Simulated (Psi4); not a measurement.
**HF/cc-pVDZ run of C2H4Cl2 (1,1-dichloroethane)**

What is the vertical ionisation energy of C2H4Cl2 (1,1-dichloroethane) at HF/cc-pVDZ? 

The results are computed with Psi4 1.11.

3 further runs of the same task are left out: 3 set aside as unsound or not needed.

**Measured values to compare with.**

NIST CCCBDB quotes, for the gas: dipole moment 2.06 D.

The results are compared with them further down.

## Step 1: Starting point

The species is C2H4Cl2 (8 atoms), meant as a singlet with charge 0. SMILES: `CC(Cl)Cl`. Geometry: relaxed at PBE0-D4/def2-TZVP.

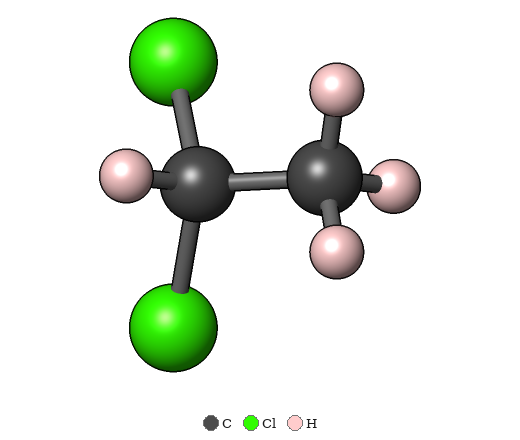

Viewed from a chosen angle; carbon dark grey, chlorine green, hydrogen pink.

## Step 2: Energy and forces at HF/cc-pVDZ

Contents of job.py:

```python
import psi4

psi4.set_memory('2200 MB')
psi4.set_num_threads(1)
psi4.core.set_output_file('run.log', False)

geom = psi4.geometry("""
0 1
C      0.213020     0.798120    -0.002120
C     -0.185930    -0.645420     0.131760
Cl     1.107800    -1.715690    -0.450970
Cl    -1.697540    -0.967710    -0.745710
H      0.389570     1.047800    -1.048450
H     -0.583060     1.435840     0.385990
H      1.127130     0.979860     0.565730
H     -0.370980    -0.932790     1.163760
symmetry c1
""")

psi4.set_options({
    'basis': 'cc-pVDZ',
    'puream': True,
    'e_convergence': 1e-09,
    'd_convergence': 1e-08,
    'scf_type': 'pk',
})

e_tot, wfn = psi4.gradient('scf', molecule=geom, return_wfn=True)
psi4.oeprop(wfn, 'MAYER_INDICES', 'MULLIKEN_CHARGES', 'WIBERG_LOWDIN_INDICES')
print('gradient / Eh bohr^-1')
print(e_tot.np.round(6))
print(f'energy = {wfn.energy():.10f} Eh')
```

Started as:

```
$ python job.py
```

run.log, cut to the lines that bear on the results:

```text
[...]
  Running in c1 symmetry.
[...]
  Nuclear repulsion =  209.822857765772625
[...]
  Multiplicity = 1
[...]
  Nalpha       = 25
  Nbeta        = 25
[...]
    Number of basis functions: 84
[...]
   @RHF iter   1:  -997.00525329709649   -1.97816e-01   3.86493e-03 DIIS/ADIIS
[...]
   @RHF iter  11:  -997.07481589555584   -3.52429e-12   5.98098e-09 DIIS
[...]
    Orbital Energies [Eh]
    ---------------------
    Doubly Occupied:
       1A   -104.834001     2A   -104.834001     3A    -11.367687
       4A    -11.256599     5A    -10.561765     6A    -10.561742
       7A     -8.029246     8A     -8.029244     9A     -8.025758
      10A     -8.025756    11A     -8.025672    12A     -8.025670
      13A     -1.201447    14A     -1.090589    15A     -1.009991
      16A     -0.833818    17A     -0.666837    18A     -0.629316
      19A     -0.599663    20A     -0.549352    21A     -0.534614
      22A     -0.464502    23A     -0.462537    24A     -0.440400
      25A     -0.436676
[...]
  @RHF Final Energy:  -997.07481589555584
   => Energetics <=
    Nuclear Repulsion Energy =            209.8228577657726248
    One-Electron Energy =               -1792.8015835580017665
    Two-Electron Energy =                 585.9039098966733263
    Total Energy =                       -997.0748158955558438
[...]
 Multipole Moments:
 ------------------------------------------------------------------------------------
     Multipole            Electronic (a.u.)      Nuclear  (a.u.)        Total (a.u.)
 ------------------------------------------------------------------------------------
 L = 1.  Multiply by 2.5417464519 to convert [e a0] to [Debye]
 Dipole X            :         -1.3282145            1.4538219            0.1256074
 Dipole Y            :         -5.8835804            6.5811276            0.6975472
 Dipole Z            :         -2.2892505            2.8639390            0.5746886
 Magnitude           :                                                    0.9124781
[...]
  -Total Gradient:
     Atom            X                  Y                   Z
    ------   -----------------  -----------------  -----------------
       1       -0.001796287847    -0.006525122146     0.000466638975
       2        0.001294701507     0.001621059682    -0.008201197353
       3       -0.004431462100     0.004092562103     0.002075136827
       4        0.005372973623     0.001479009526     0.003106027102
       5        0.000083345683    -0.000007775823    -0.000800634325
       6       -0.000617841243     0.000483492131     0.000154211530
       7        0.000737643631     0.000124322370     0.000298804183
       8       -0.000643073252    -0.001267547834     0.002901013057
[...]
  Mulliken Charges: (a.u.)
   Center  Symbol    Alpha    Beta     Spin     Total
       1     C     2.98483  2.98483  0.00000  0.03035
       2     C     3.06760  3.06760  0.00000 -0.13520
       3    CL     8.54966  8.54966  0.00000 -0.09932
       4    CL     8.54966  8.54966  0.00000 -0.09932
       5     H     0.46706  0.46706  0.00000  0.06588
       6     H     0.47097  0.47097  0.00000  0.05806
       7     H     0.47097  0.47097  0.00000  0.05806
       8     H     0.43926  0.43926  0.00000  0.12148
   Total alpha = 25.00000, Total beta = 25.00000, Total charge = -0.00000
[...]
```

The script printed:

```text
gradient / Eh bohr^-1
[[-1.796e-03 -6.525e-03  4.670e-04]
 [ 1.295e-03  1.621e-03 -8.201e-03]
 [-4.431e-03  4.093e-03  2.075e-03]
 [ 5.373e-03  1.479e-03  3.106e-03]
 [ 8.300e-05 -8.000e-06 -8.010e-04]
 [-6.180e-04  4.830e-04  1.540e-04]
 [ 7.380e-04  1.240e-04  2.990e-04]
 [-6.430e-04 -1.268e-03  2.901e-03]]
energy = -997.0748158956 Eh
```

Wall time 50 s (1 thread of Intel Xeon Platinum 8259CL at 2.50GHz (Skylake/Cascade Lake), shared host); peak memory 0.36 GiB.

## Step 3: The doublet cation

Contents of input.in:

```
memory 2200 mb

molecule {
  1 2
  C      0.213020     0.798120    -0.002120
  C     -0.185930    -0.645420     0.131760
  Cl     1.107800    -1.715690    -0.450970
  Cl    -1.697540    -0.967710    -0.745710
  H      0.389570     1.047800    -1.048450
  H     -0.583060     1.435840     0.385990
  H      1.127130     0.979860     0.565730
  H     -0.370980    -0.932790     1.163760
  units angstrom
  symmetry c1
}

set {
  basis         cc-pVDZ
  reference     uhf
  puream        true
  e_convergence 1e-09
  d_convergence 1e-08
  scf_type      pk
  maxiter       100
}

E = gradient('scf')
```

Started as:

```
$ psi4 -i input.in -o input.out -n 1
```

input.out, cut to the lines that bear on the results:

```text
[...]
  Running in c1 symmetry.
[...]
  Nuclear repulsion =  209.822857765772625
[...]
  Multiplicity = 2
[...]
  Nalpha       = 25
  Nbeta        = 24
[...]
    Number of basis functions: 84
[...]
   @UHF iter   1:  -996.56097856664235    2.46459e-01   4.58207e-03 DIIS/ADIIS
[...]
   @UHF iter  30:  -996.66206450266588    2.31921e-11   7.35547e-09 DIIS
[...]
   @S^2 Observed:                7.629077512E-01
[...]
  @UHF Final Energy:  -996.66206450266588
   => Energetics <=
    Nuclear Repulsion Energy =            209.8228577657726248
    One-Electron Energy =               -1779.8065667959758684
    Two-Electron Energy =                 573.3216445275373871
    Total Energy =                       -996.6620645026658849
  UHF NO Occupations:
  HONO-2 :   23  A 1.9988517
  HONO-1 :   24  A 1.9967526
[...]
 Multipole Moments:
 ------------------------------------------------------------------------------------
     Multipole            Electronic (a.u.)      Nuclear  (a.u.)        Total (a.u.)
 ------------------------------------------------------------------------------------
 L = 1.  Multiply by 2.5417464519 to convert [e a0] to [Debye]
 Dipole X            :         -1.3578160            1.4538219            0.0960059
 Dipole Y            :         -5.9811024            6.5811276            0.6000252
 Dipole Z            :         -2.2548819            2.8639390            0.6090571
 Magnitude           :                                                    0.8603475
[...]
  -Total Gradient:
     Atom            X                  Y                   Z
    ------   -----------------  -----------------  -----------------
       1       -0.008116349796    -0.030557888263    -0.000371405451
       2        0.002375828681     0.025229747467     0.041423187591
       3        0.009183703685    -0.006217918496    -0.011898818558
       4       -0.008543081468    -0.001490973579    -0.013760517880
       5        0.000369857435     0.000785293904    -0.001513986053
       6       -0.000518757571     0.003054782691    -0.000381389752
       7        0.002024841227     0.002378838387    -0.000111830203
       8        0.003223957807     0.006818117898    -0.013385239698
[...]
```

It took 52 s on 1 thread of Intel Xeon Platinum 8259CL at 2.50GHz (Skylake/Cascade Lake), shared host; peak memory 0.36 GiB.

## Step 4: Summary of results

Level: HF/cc-pVDZ.

```
                                          quantity          value
                     singlet C2H4Cl2: total energy  -997.07482 Eh
                    singlet C2H4Cl2: dipole moment         2.32 D
                      singlet C2H4Cl2: HOMO energy      -11.88 eV
                      singlet C2H4Cl2: LUMO energy        4.33 eV
                    singlet C2H4Cl2: HOMO–LUMO gap       16.21 eV
         singlet C2H4Cl2: largest force on an atom     0.435 eV/Å
                      doublet cation: total energy  -996.66206 Eh
doublet cation: HOMO energy (highest over α and β)      -16.15 eV
 doublet cation: LUMO energy (lowest over α and β)      -10.50 eV
                              doublet cation: ⟨S²⟩          0.763
          doublet cation: largest force on an atom     2.497 eV/Å
vertical ionisation energy (to the doublet cation)      11.232 eV
```

What this shows: Removing an electron at fixed nuclei costs 11.23 eV (1084 kJ/mol). The largest force (singlet C2H4Cl2) is 0.44 eV/Å: the shape isn't a stationary point for this species at this level. The negative HOMO energy of the first species, 11.88 eV, lies 0.65 eV above that difference. At HF/cc-pVDZ: Experiment gives 2.06 D for the dipole moment (NIST CCCBDB), so the computed value is 0.26 D (13 %) too high.
